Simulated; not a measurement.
## Run report: WO3, single-point calculation

- system: WO3 (8 atoms in the cell)
- method: DFT PBE+U, scalar-relativistic, plane waves, PAW, Ueff = 6.2 eV on W d, no spin polarisation

The structure derives from a Materials Project entry. It belongs to a series of runs on one base structure; here: band edges sought over the zone. Figures and captions count atoms from 1; the log counts them from 0 in places.

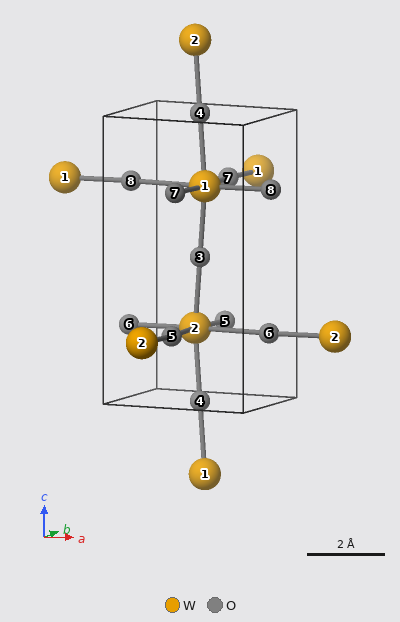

Fig. 1: The input geometry (ball-and-stick view of the cell of the calculation, seen slightly off an axis; bonded neighbours outside the cell are drawn too; atoms are numbered from 1 in the order of the input).

The input:
```yaml
crystal:
  lattice:
    - [2.7503766031, -2.7638223038, 0.0]
    - [2.7503766031, 2.7638223038, 0.0]
    - [-0.1062292209, 0.1067485411, 7.5299233733]
  atoms:
    - { symbol: W, position: [0.5560221089, 0.4438676807, 0.7504765306] }
    - { symbol: W, position: [0.4439778911, 0.5561323193, 0.2495234694] }
    - { symbol: O, position: [0.5, 0.5, 0.5] }
    - { symbol: O, position: [0.5, 0.5, 0.0] }
    - { symbol: O, position: [0.4823808407, 0.0136942464, 0.2498255124] }
    - { symbol: O, position: [0.9864266841, 0.5178051647, 0.2490884949] }
    - { symbol: O, position: [0.5176191593, 0.9863057536, 0.7501744876] }
    - { symbol: O, position: [0.0135733159, 0.4821948353, 0.7509115051] }
basis:
  ecutwfc: 420
kpoints:
  mp_grid: { grid: [8, 8, 4] }
  band_path: { path: [VBM, CBM], npoints: 2 }
hamiltonian:
  xc: pbe
  hubbard: { sites: [{ species: W, l: d, u_eff: 6.2 }] }
scf:
  occupations: { method: gaussian, width: 0.02 }
output:
  forces: true
  stress: true
  eigenvalues: true
checkpoint:
  read: start.run
  write: ck
  compress: false
  write_wavefunctions: false
  write_every: 100000
```

Hardware: 2 threads of AMD EPYC (Zen 3), 64 GiB of memory available, shared host.

Launch command:
```bash
dft run input.yaml --threads 2 --pin off --max-ram 5120MiB --backend cpu --events-out ev --progress --plain --runs-dir out
```

Log:
```
W: projections on atomic orbitals take those of the free atom [Kr 4d10 4f14] 5s2 5p6 5d4 6s2, of charge +0.00 (hamiltonian.pseudopotentials.projection_atoms); the dataset's partial waves leave at most 6.5e-5 of an orbital's norm unspanned inside its sphere
O: projections on atomic orbitals take those of the free atom [He] 2s2 2p4, of charge +0.00 (hamiltonian.pseudopotentials.projection_atoms); the dataset's partial waves leave at most 1.9e-8 of an orbital's norm unspanned inside its sphere
Engine: dft, x86_64-unknown-linux-gnu
Pseudopotentials: kind: paw
Pseudopotential: W, paw, valence charge 14, recommended cutoff 420 eV (normal), W.paw
Pseudopotential: O, paw, valence charge 6, recommended cutoff 420 eV (normal), O.paw
Functional definition: PBE
  parameter kappa = 0.804
  parameter beta = 0.06672455060314922
  exchange = pbe_x(kappa = kappa, mu = beta*pi^2/3)
  correlation = pbe_c(beta = beta)
Crystal: 8 atoms, lattice volume = 114.478 Å³
Basis set: ecut = 420 eV, 2257 PW (Γ), exchange–correlation on 54×54×108 points (8 copies of the dense FFT grid, shifted against one another)
Bands: 40, of which v1, the nominal top of the filled ones, is band 32 counted from 1 (31 counted from 0)
Symmetry: 2 space group operations
Space group: P-1 (ITA 2), of the structure as read, at distance tolerance 4.9e-5 Å
k-points: 132 of 256
Non-local potential: W, projectors of the file, l = 0: 3, l = 1: 2, l = 2: 2, l = 3: 1
Non-local potential: O, projectors of the file, l = 0: 2, l = 1: 2, l = 2: 1
PAW form: soft (Blöchl's): semilocal exchange-correlation on the pseudo side does not see the compensation charge
PAW one-centre angular grid: W, 590 points (default); XC on 64 Gauss nodes
PAW one-centre angular grid: O, 110 points (default); XC on 64 Gauss nodes
Initial density: read from a saved state, or passed on in memory by an earlier SCF of this step, an earlier step, the calling program or the single point that the run made first
Initial wavefunctions: pseudopotential atomic-orbital guess
Functional: x = pbe(κ = 0.804, μ = 0.2195149727645171), c = pbe(β = 0.06672455060314922)
iter 1 solved again at ethr=4.45e-8 eV; its pass at ethr=3.10e-3 eV (dr2=2.85e-5 eV) is discarded
SCF iter   1: F=—  HF=-24162.510721 eV  |F-HF|=—  |Δ(HF+E_count)|=         —  Δρ=4.07e-6  dr2=2.85e-8  ethr=4.45e-8  ⟨swp⟩=4.1  Hψ=38846  notcnv=0
preconditioner: auto → Resta (q_TF=auto, 2.476 Å⁻¹)  ε∞=5.4  [insulator: Δε(μ)=1.790 eV  Ē_g=11.417 eV  σ=0.020 eV  W_gap=1.00  n_scr=36 (ndim 8)  ℏωp=24.0 eV  f_vac=0.206  D(μ)=0.00/eV (n_scr^D=0)  ε∞_Penn≈5.4]
SCF iter   2: F=-24162.510721 eV  HF=-24162.510721 eV  |F-HF|=1.82e-11  |Δ(HF+E_count)|=   1.58e-8  Δρ=2.43e-6  dr2=1.30e-8  ethr=4.46e-11  ⟨swp⟩=7.8  Hψ=22374  notcnv=0
SCF 1 converged in 2 iterations: F = -24162.510721 eV  dr2 = 1.30e-8
  greatest PAW one-centre occupation: 1.000 electrons in one spin orbital (limit 2), on the W atom at site 1 (counted from 0), in its partial waves of l = 0
NSCF: frozen V_eff on 112 k-points
NSCF: frozen V_eff on 112 k-points
NSCF: frozen V_eff on 112 k-points
NSCF: frozen V_eff on 112 k-points
NSCF: frozen V_eff on 112 k-points
NSCF: frozen V_eff on 112 k-points
NSCF: frozen V_eff on 103 k-points
NSCF: frozen V_eff on 18 k-points
NSCF: frozen V_eff on 18 k-points
NSCF: frozen V_eff on 16 k-points
NSCF: frozen V_eff on 16 k-points
NSCF: frozen V_eff on 3 k-points
SCF converged after 2 iterations
Free energy (F): -24162.510721 eV
Harris-Foulkes:  -24162.510721 eV  (|F-HF|=1.82e-11)
Internal energy: -24162.510721 eV  (E = F + TS)
E sigma→0 (E₀):  -24162.510721 eV
Fermi energy:    6.675196 eV
--- Per-component energies (eV) ---
  E_band       = -724.532816
  E_kinetic    = 1936.073063
  E_local      = -5513.276111  (includes V_loc(G=0)·N_el)
  E_nonlocal   = 281.581184
  E_hartree    = 2028.792747
  E_xc         = -969.527321
  E_vxc        = -1032.502702  (∫ρ·V_xc dr)
  E_hubbard    = 14.114546  (on-site DFT+U / exact-exchange correction)
  E_vhub       = 6.415272  (the Hubbard potential's part of the band-sum identity)
  E_paw        = -18070.740376  (= ΣΔE_a)
  E_vpaw       = -460.424145  (= ΣTr[D̂ρ^β])
  E_aug_tail   = 0.014805  (compensation charges beyond the density's cutoff)
  E_ewald      = -3869.543257
  E_smearing   = -0.000000  (= −TS)
  E_closure    = -0.000000  (closes the sum)
  Σ components = -24162.510721   (vs F -24162.510721, Δ=0.00e0)
--- Forces (eV/Å), atoms counted from 1 ---
  atom   1  W      0.00062719     0.00027473     0.00081927
  atom   2  W     -0.00062719    -0.00027473    -0.00081927
  atom   3  O      0.00000000     0.00000000     0.00000000
  atom   4  O      0.00000000     0.00000000     0.00000000
  atom   5  O      0.00047502     0.00007217     0.00021997
  atom   6  O      0.00021279    -0.00004782     0.00021381
  atom   7  O     -0.00047502    -0.00007217    -0.00021997
  atom   8  O     -0.00021279     0.00004782    -0.00021381
  max |Σ_I F_I| component: 5.42e-20 eV/Å
--- Stress (GPa, compression-positive) ---
        0.002471      -0.009979       0.918733
       -0.009979       0.004433      -0.932397
        0.918733      -0.932397      -0.048821
  P = ⅓ Tr σ = -0.0140 GPa (-0.140 kbar)
--- Band table (eV; the first three rows and the last of 132) ---
  k-point 0: bands = ["-69.6932", "-69.6915", "-33.9008", "-33.8993", "-33.8957", "-33.8835", "-33.8815", "-33.8330", "-12.5065", "-12.0537", "-11.4828", "-11.4585", "-11.4401", "-10.6599", "-1.0290", "2.1083", "2.4604", "2.5118", "2.6779", "2.9326", "3.1028", "3.1076", "3.1753", "3.6682", "3.6999", "3.8048", "4.1700", "4.2225", "4.4118", "4.4632", "4.7171", "4.7460", "7.5700", "7.5936", "8.3269", "8.4464", "10.5167", "10.8083", "10.9646", "11.4087"]
  k-point 1: bands = ["-69.6932", "-69.6920", "-33.9004", "-33.8983", "-33.8901", "-33.8825", "-33.8804", "-33.8419", "-12.4164", "-12.0967", "-11.4558", "-11.4432", "-11.4106", "-10.8337", "-0.5250", "1.8276", "2.5167", "2.5275", "2.6662", "2.8201", "3.1242", "3.1772", "3.2601", "3.6724", "3.6947", "3.7324", "4.0567", "4.1700", "4.2152", "4.3412", "4.4431", "4.5385", "8.0926", "8.1063", "8.3467", "8.4752", "10.0849", "10.3507", "11.4753", "11.5858"]
  k-point 2: bands = ["-69.6928", "-69.6928", "-33.8993", "-33.8992", "-33.8855", "-33.8831", "-33.8641", "-33.8621", "-12.2356", "-12.2271", "-11.4496", "-11.4493", "-11.1872", "-11.1615", "0.6973", "0.7131", "2.5798", "2.5884", "2.6113", "2.6262", "3.3540", "3.4049", "3.4257", "3.4747", "3.6786", "3.6803", "3.8142", "3.8526", "4.1875", "4.1941", "4.3780", "4.4281", "8.3667", "8.3695", "9.1163", "9.1216", "9.3190", "9.3302", "11.5395", "11.5556"]
  k-point 131: bands = ["-69.6925", "-69.6925", "-33.9449", "-33.9449", "-33.9292", "-33.9287", "-33.8594", "-33.8592", "-11.3063", "-11.2957", "-10.7033", "-10.6974", "-10.6698", "-10.6691", "-0.6754", "-0.6705", "-0.6351", "-0.6276", "0.7250", "0.7390", "0.9648", "0.9648", "1.4425", "1.4473", "1.8092", "1.8401", "5.2149", "5.2388", "5.2526", "5.2883", "5.5940", "5.5941", "10.4891", "10.5010", "10.5172", "10.5255", "10.9888", "10.9929", "15.1173", "15.1368"]
Occupation matrices written to [file]
```

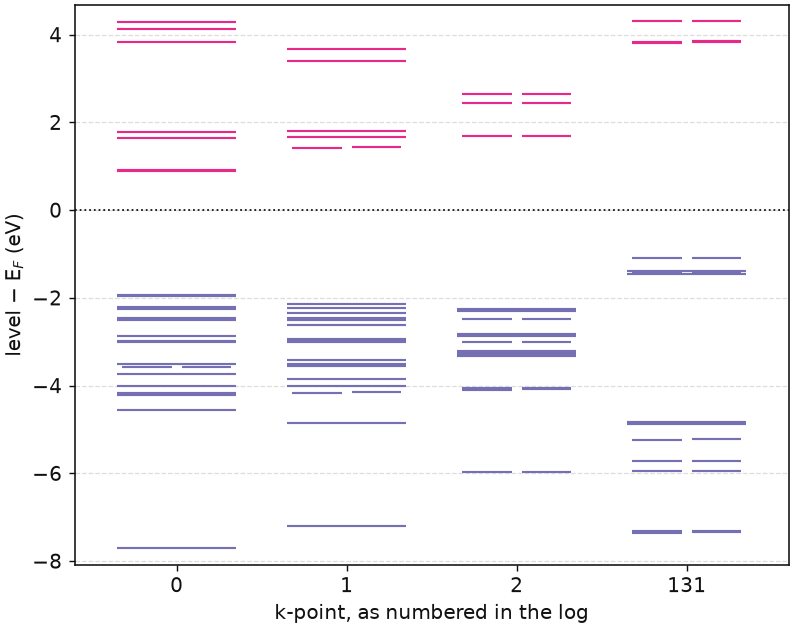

Fig. 2: Kohn–Sham levels near the Fermi level (dotted) at the few k-points that the log prints; levels within 0.02 eV of each other stand side by side. Among these points the highest filled and lowest empty levels are 1.98 eV apart; the gap on the full mesh, 1.79 eV, has an edge at a point that isn't printed.

Key numbers:

```tsv
quantity	value
outcome	converged
space group (tolerance 0.01 Å)	P-1 (2)
electrons treated	64
free energy	−24162.5107 eV
Fermi energy	6.675 eV
gap on the k-point mesh	1.79 eV
gap on the band path	1.79 eV
pressure	−0.01 GPa
largest force (length of the vector)	0.001 eV/Å
wall time	87 s (CPU time 2.8 min)
peak memory	1.1 GiB
```

Spin–orbit coupling is left out, which matters for W.
